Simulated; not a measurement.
## Geometry relaxation, with input and output: H₄SO (part 1 of 3)

H₄SO (F-43m, 6 atoms in the cell), computed with DFT PBE+D3(BJ), scalar-relativistic, plane waves, PAW, spin-polarised.

The structure was made by a generator, so it may or may not be a known phase. Figures and captions count atoms from 1; the log counts them from 0 in places.

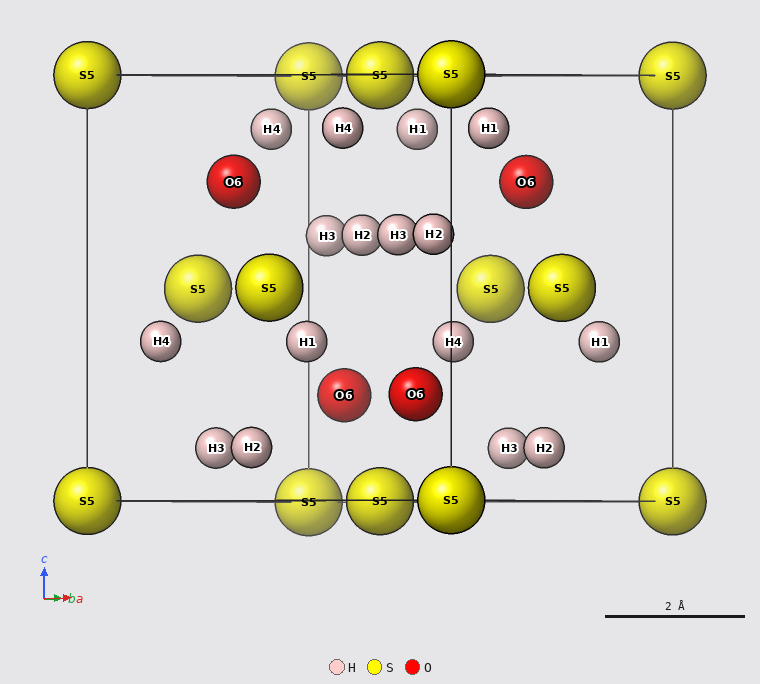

Fig. 1: The input geometry (ball-and-stick view of the cell 4 times as large as that of the calculation, set on its symmetry axes, seen at an oblique angle; atoms are numbered from 1 in the order of the input). An atom can appear more than once, as a periodic image.

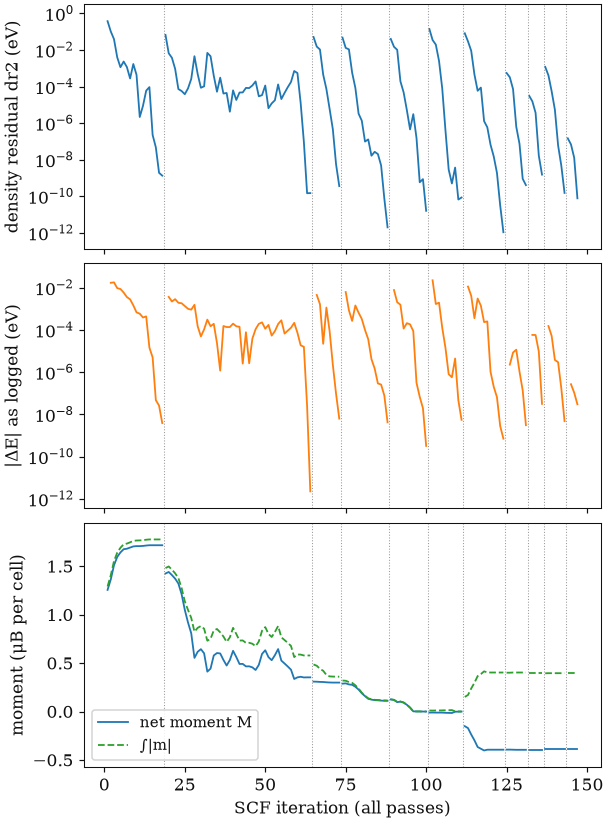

Fig. 2: Convergence of the self-consistent field: density residual dr2, size of the energy change and magnetic moment against the SCF iteration. The dotted lines part the SCF passes of the relaxation: geometry steps, rejected trials and re-solves on a re-selected basis. The 11 passes take 4 to 46 iterations each, 147 in all. The net moment goes from 1.3 to −0.4 μB per cell.

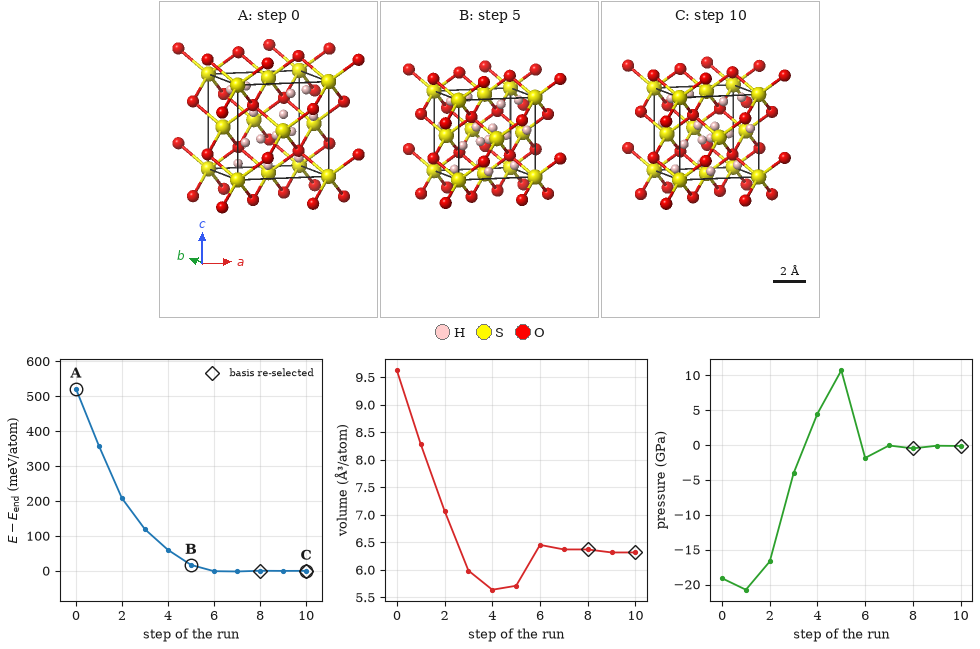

Fig. 3: Frames of the relaxation (ball-and-stick view of the cell 4 times as large as that of the calculation, set on its symmetry axes, with bonded neighbours outside it, seen slightly off an axis) above the curves, on which the letters mark them (the first geometry is step 0 here and step 1 in the log).

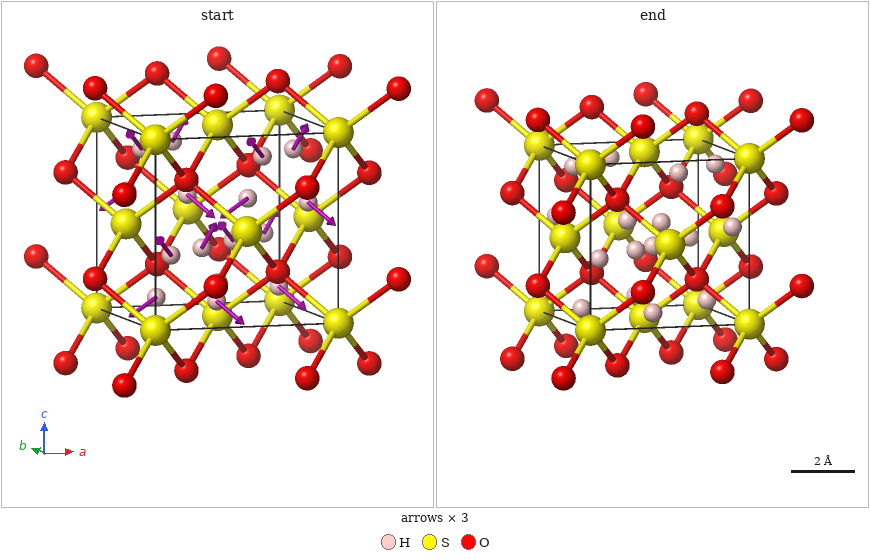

Fig. 4: Before (left) and after (right) the relaxation, at one scale (ball-and-stick view of the cell 4 times as large as that of the calculation, set on its symmetry axes, with bonded neighbours outside it, seen slightly off an axis). The pink arrows give the displacements (without the part carried along by the change of the cell), magnified 3 times. The largest moves relative to the cell, 0.41 Å, are those of H1, H2, H3 and H4. O and S stay in place. The volume changes by −34.4 %, with a = b = c 6.136 → 5.332 Å (−13.1 %). Among the contacts that change: S5–O6 2.657 → 2.309 Å. The space group stays F-43m (No. 216). After 8 geometry steps the energy has fallen by 522 meV per atom. Largest force component: 0.05 eV/Å at the start, 0.0089 eV/Å at the end. Pressure: −19.10 GPa at the start and −0.14 GPa at the end. 1 further SCF at an unchanged geometry re-selected the plane-wave basis for the new cell. The energy change given includes the shifts at the re-selections in mid-walk, which come without any move. A last SCF at the same geometry on a re-selected plane-wave basis shifts the energy by +0.1 meV per atom. (Atoms are counted from 1 in the order of the input.)

These pictures come from the run below.

**Input file**
```yaml
crystal:
  lattice:
    - [0.0, 3.0679332, 3.0679332]
    - [3.0679332, 0.0, 3.0679332]
    - [3.0679332, 3.0679332, 0.0]
  atoms:
    - { symbol: H, position: [0.62522651, 0.62522651, 0.12432047] }
    - { symbol: H, position: [0.62522651, 0.12432047, 0.62522651] }
    - { symbol: H, position: [0.62522651, 0.62522651, 0.62522651] }
    - { symbol: H, position: [0.12432047, 0.62522651, 0.62522651] }
    - { symbol: S, position: [0.0, 0.0, 0.0] }
    - { symbol: O, position: [0.25, 0.25, 0.25], spin: 1.0 }
basis:
  ecutwfc: 420
kpoints:
  mp_grid: { grid: [6, 6, 6] }
hamiltonian:
  xc: pbe
  dispersion: d3bj
scf:
  occupations: { method: gaussian, width: 0.1 }
  lower_state_search: "off"
output:
  forces: true
  stress: true
  eigenvalues: true
  populations: true
magnetization:
  spin_polarized: true
relax:
  adjacent_minimum: "off"
  f_tol: 0.04
  max_steps: 70
  cell: { stress_tol: 0.4 }
```

Launch command:
```bash
dft run input.yaml --threads 1 --pin off --max-ram 2560MiB --backend cpu --events-out ev --progress --plain --runs-dir out
```

**The program's output**
```
Engine: dft, x86_64-unknown-linux-gnu
Pseudopotentials: kind: paw
Pseudopotential: H, paw, valence charge 1, recommended cutoff 420 eV (normal), H.paw
Pseudopotential: S, paw, valence charge 6, recommended cutoff 420 eV (normal), S.paw
Pseudopotential: O, paw, valence charge 6, recommended cutoff 420 eV (normal), O.paw
Functional definition: PBE
  parameter kappa = 0.804
  parameter beta = 0.06672455060314922
  exchange = pbe_x(kappa = kappa, mu = beta*pi^2/3)
  correlation = pbe_c(beta = beta)
Crystal: 6 atoms, lattice volume = 57.752 Å³
Basis set: ecut = 420 eV, 1139 PW (Γ), exchange–correlation on 60×60×60 points (8 copies of the dense FFT grid, shifted against one another)
Bands: 15, of which v1, the nominal top of the filled ones, is band 8 counted from 1 (7 counted from 0)
Symmetry: 24 space group operations
Space group: F-43m (ITA 216), of the structure as read, at distance tolerance 3.9e-5 Å
Magnetic group: BNS 216.74 (UNI 1576), of the structure as read, at distance tolerance 3.9e-5 Å
k-points: 16 of 216 (time reversal used)
Non-local potential: H, projectors of the file, l = 0: 2, l = 1: 1
Non-local potential: S, projectors of the file, l = 0: 2, l = 1: 2, l = 2: 2
Non-local potential: O, projectors of the file, l = 0: 2, l = 1: 2, l = 2: 1
PAW form: soft (Blöchl's): semilocal exchange-correlation on the pseudo side does not see the compensation charge
PAW one-centre angular grid: H, 110 points (default); XC on 64 Gauss nodes
PAW one-centre angular grid: S, 110 points (default); XC on 64 Gauss nodes
PAW one-centre angular grid: O, 110 points (default); XC on 64 Gauss nodes
Starting moments: Σ|m| = 1 μB on 1 of 6 sites
Initial wavefunctions: pseudopotential atomic-orbital guess
Functional: x = pbe(κ = 0.804, μ = 0.2195149727645171), c = pbe(β = 0.06672455060314922)
iter 1 solved again at ethr=2.32e-3 eV; its pass at ethr=3.10e-3 eV (dr2=3.71e-1 eV) is discarded
SCF iter   1: F=—  HF=-1520.857073 eV  |F-HF|=—  |Δ(HF+E_count)|=         —  Δρ=2.23e-2 (↑1.00e-2 ↓2.23e-2)  dr2=3.76e-1  dr2_m=6.38e-2  M=1.256 μB ∫|m|=1.292 μB  β_m=1.00  ethr=2.32e-3  ⟨swp⟩=1.0  Hψ=3405  notcnv=0
preconditioner: auto → Kerker (q_TF=auto, 2.203 Å⁻¹)  [metal: Δε(μ)=0.036 eV  Ē_g=10.857 eV  σ=0.100 eV  W_gap=0.20  n_scr=14 (ndim 8)  ℏωp=19.5 eV  f_vac=0.000  D(μ)=4.70/eV (n_scr^D=58)]
spin=Collinear: Kerker preconditioning applied to the charge; magnetization (m = ρ↑ − ρ↓) channel mixes plain (no charge-response kernel on spin).
SCF iter   2: F=—  HF=-1520.839946 eV  |F-HF|=—  |Δ(HF+E_count)|=   1.71e-2  Δρ=8.07e-3 (↑7.97e-3 ↓8.07e-3)  dr2=1.03e-1  dr2_m=5.58e-3  M=1.364 μB ∫|m|=1.407 μB  β_m=1.00  ethr=2.32e-3  ⟨swp⟩=2.4  Hψ=751  notcnv=0
SCF iter   3: F=—  HF=-1520.857895 eV  |F-HF|=—  |Δ(HF+E_count)|=   1.79e-2  Δρ=7.54e-3 (↑5.28e-3 ↓7.54e-3)  dr2=3.89e-2  dr2_m=9.13e-3  M=1.511 μB ∫|m|=1.554 μB  β_m=1.00  ethr=6.46e-4  ⟨swp⟩=1.4  Hψ=622  notcnv=0
SCF iter   4: F=—  HF=-1520.867439 eV  |F-HF|=—  |Δ(HF+E_count)|=   9.54e-3  Δρ=3.05e-3 (↑2.17e-3 ↓3.05e-3)  dr2=3.97e-3  dr2_m=3.02e-3  M=1.596 μB ∫|m|=1.640 μB  β_m=1.00  ethr=2.43e-4  ⟨swp⟩=1.4  Hψ=595  notcnv=0
SCF iter   5: F=—  HF=-1520.876112 eV  |F-HF|=—  |Δ(HF+E_count)|=   8.67e-3  Δρ=1.91e-3 (↑1.91e-3 ↓1.28e-3)  dr2=1.14e-3  dr2_m=1.19e-3  M=1.643 μB ∫|m|=1.691 μB  β_m=1.00  ethr=2.48e-5  ⟨swp⟩=2.0  Hψ=713  notcnv=0
SCF iter   6: F=—  HF=-1520.882011 eV  |F-HF|=—  |Δ(HF+E_count)|=   5.90e-3  Δρ=1.84e-3 (↑9.74e-4 ↓1.84e-3)  dr2=2.34e-3  dr2_m=8.78e-4  M=1.676 μB ∫|m|=1.727 μB  β_m=1.00  ethr=7.11e-6  ⟨swp⟩=2.1  Hψ=657  notcnv=0
SCF iter   7: F=—  HF=-1520.885625 eV  |F-HF|=—  |Δ(HF+E_count)|=   3.61e-3  Δρ=8.91e-4 (↑8.91e-4 ↓7.76e-4)  dr2=1.17e-3  dr2_m=3.47e-5  M=1.681 μB ∫|m|=1.734 μB  β_m=0.30  ethr=7.11e-6  ⟨swp⟩=1.9  Hψ=631  notcnv=0
SCF iter   8: F=—  HF=-1520.888449 eV  |F-HF|=—  |Δ(HF+E_count)|=   2.82e-3  Δρ=8.81e-4 (↑4.99e-4 ↓8.81e-4)  dr2=2.77e-4  dr2_m=2.37e-4  M=1.693 μB ∫|m|=1.747 μB  β_m=1.00  ethr=7.11e-6  ⟨swp⟩=2.0  Hψ=505  notcnv=0
SCF iter   9: F=—  HF=-1520.889908 eV  |F-HF|=—  |Δ(HF+E_count)|=   1.46e-3  Δρ=1.29e-3 (↑2.69e-4 ↓1.29e-3)  dr2=1.71e-3  dr2_m=2.17e-4  M=1.705 μB ∫|m|=1.762 μB  β_m=1.00  ethr=1.73e-6  ⟨swp⟩=2.0  Hψ=582  notcnv=0
SCF iter  10: F=—  HF=-1520.890588 eV  |F-HF|=—  |Δ(HF+E_count)|=   6.79e-4  Δρ=5.05e-4 (↑2.24e-4 ↓5.05e-4)  dr2=4.37e-4  dr2_m=1.98e-5  M=1.708 μB ∫|m|=1.766 μB  β_m=1.00  ethr=1.73e-6  ⟨swp⟩=1.6  Hψ=512  notcnv=0
SCF iter  11: F=—  HF=-1520.891176 eV  |F-HF|=—  |Δ(HF+E_count)|=   5.88e-4  Δρ=7.44e-5 (↑7.44e-5 ↓5.58e-5)  dr2=2.16e-6  dr2_m=1.94e-6  M=1.708 μB ∫|m|=1.767 μB  β_m=0.30  ethr=1.73e-6  ⟨swp⟩=1.7  Hψ=495  notcnv=0
Mixer restart at iter 11: flushing history
spin-set hold released at iteration 11 (site moments contracting): the magnetisation degrees of freedom join the quasi-Newton model from the next iteration; the mixer history was flushed
SCF iter  12: F=—  HF=-1520.891565 eV  |F-HF|=—  |Δ(HF+E_count)|=   3.89e-4  Δρ=1.30e-4 (↑9.01e-5 ↓1.30e-4)  dr2=8.77e-6  dr2_m=5.56e-6  M=1.710 μB ∫|m|=1.769 μB  β_m=0.65  ethr=1.35e-8  ⟨swp⟩=2.0  Hψ=696  notcnv=0  defer=5
SCF iter  13: F=—  HF=-1520.892002 eV  |F-HF|=—  |Δ(HF+E_count)|=   4.37e-4  Δρ=2.63e-4 (↑2.63e-4 ↓8.81e-5)  dr2=5.96e-5  dr2_m=5.02e-6  M=1.714 μB ∫|m|=1.774 μB  β_m=0.64  ethr=1.35e-8  ⟨swp⟩=2.6  Hψ=766  notcnv=0  defer=5
SCF iter  14: F=—  HF=-1520.892016 eV  |F-HF|=—  |Δ(HF+E_count)|=   1.46e-5  Δρ=3.66e-4 (↑6.71e-5 ↓3.66e-4)  dr2=9.34e-5  dr2_m=2.25e-5  M=1.717 μB ∫|m|=1.777 μB  β_m=0.64  ethr=1.35e-8  ⟨swp⟩=2.0  Hψ=711  notcnv=0  defer=9
SCF iter  15: F=—  HF=-1520.892011 eV  |F-HF|=—  |Δ(HF+E_count)|=   5.02e-6  Δρ=1.31e-5 (↑1.31e-5 ↓1.02e-5)  dr2=2.27e-7  dr2_m=3.67e-8  M=1.717 μB ∫|m|=1.777 μB  β_m=0.82  ethr=1.35e-8  ⟨swp⟩=2.0  Hψ=668  notcnv=0  defer=9
iter 16 did not close the SCF: its close was put off for a magnetic moment that had not settled (scf_convergence_deferred on its scf_iter line)
SCF iter  16: F=-1520.892011 eV  HF=-1520.892011 eV  |F-HF|=2.90e-10  |Δ(HF+E_count)|=   4.75e-8  Δρ=5.69e-6 (↑5.69e-6 ↓4.75e-6)  dr2=4.74e-8  dr2_m=7.34e-9  M=1.717 μB ∫|m|=1.777 μB  β_m=0.91  ethr=6.25e-10  ⟨swp⟩=6.7  Hψ=1812  notcnv=0
iter 17 did not close the SCF: its close was put off until two iterations running show no level that it waits for move by more than its bar (scf_convergence_deferred on its scf_iter line)
SCF iter  17: F=-1520.892011 eV  HF=-1520.892011 eV  |F-HF|=1.15e-9  |Δ(HF+E_count)|=   2.61e-8  Δρ=2.16e-6 (↑2.16e-6 ↓1.62e-6)  dr2=1.92e-9  dr2_m=1.53e-9  M=1.717 μB ∫|m|=1.777 μB  β_m=0.95  ethr=2.96e-10  ⟨swp⟩=2.0  Hψ=1360  notcnv=0
SCF iter  18: F=-1520.892011 eV  HF=-1520.892011 eV  |F-HF|=6.57e-10  |Δ(HF+E_count)|=   3.88e-9  Δρ=1.26e-6 (↑3.84e-7 ↓1.26e-6)  dr2=1.34e-9  dr2_m=2.96e-10  M=1.717 μB ∫|m|=1.777 μB  ethr=1.20e-11  ⟨swp⟩=1.0  Hψ=1237  notcnv=0
SCF 1 converged in 18 iterations: F = -1520.892011 eV  dr2 = 1.34e-9
  greatest PAW one-centre occupation: 0.896 electrons in one spin orbital (limit 2), on the S atom at site 4 (counted from 0), in its partial waves of l = 0
relax step   1: F+E_penalty+E_count = -1520.89201137 eV  Δ(F+E_penalty+E_count) = +0.000e0 eV  max|allowed force component| = 5.002e-2 eV/Å  Δτ_max = 0.0000 Å  P = -19.103 GPa  Ω = 57.752 Å³  (18 SCF iters, dr2 threshold 1.00e-7 eV, accepted)
Crystal: 6 atoms, lattice volume = 49.711 Å³
Basis set: ecut = 420 eV, 941 PW (Γ), exchange–correlation on 60×60×60 points (8 copies of the dense FFT grid, shifted against one another)
Initial density: handed on by an earlier stage of this run
Starting moments: Σ|m| = 1 μB on 1 of 6 sites; this step starts from the density that it was given
Initial wavefunctions: those handed on with the density
iter 1 solved again at ethr=4.17e-4 eV; its pass at ethr=3.10e-3 eV (dr2=6.67e-2 eV) is discarded
```

The PBE+D3(BJ) cell relaxation behind this (6 atoms in its input) took 1.7 min of wall time on one thread of Intel Xeon at 2.5 GHz (Skylake/Cascade Lake), with a peak memory of 0.38 GiB. The host was shared, so the time is rough. The program was a development build.
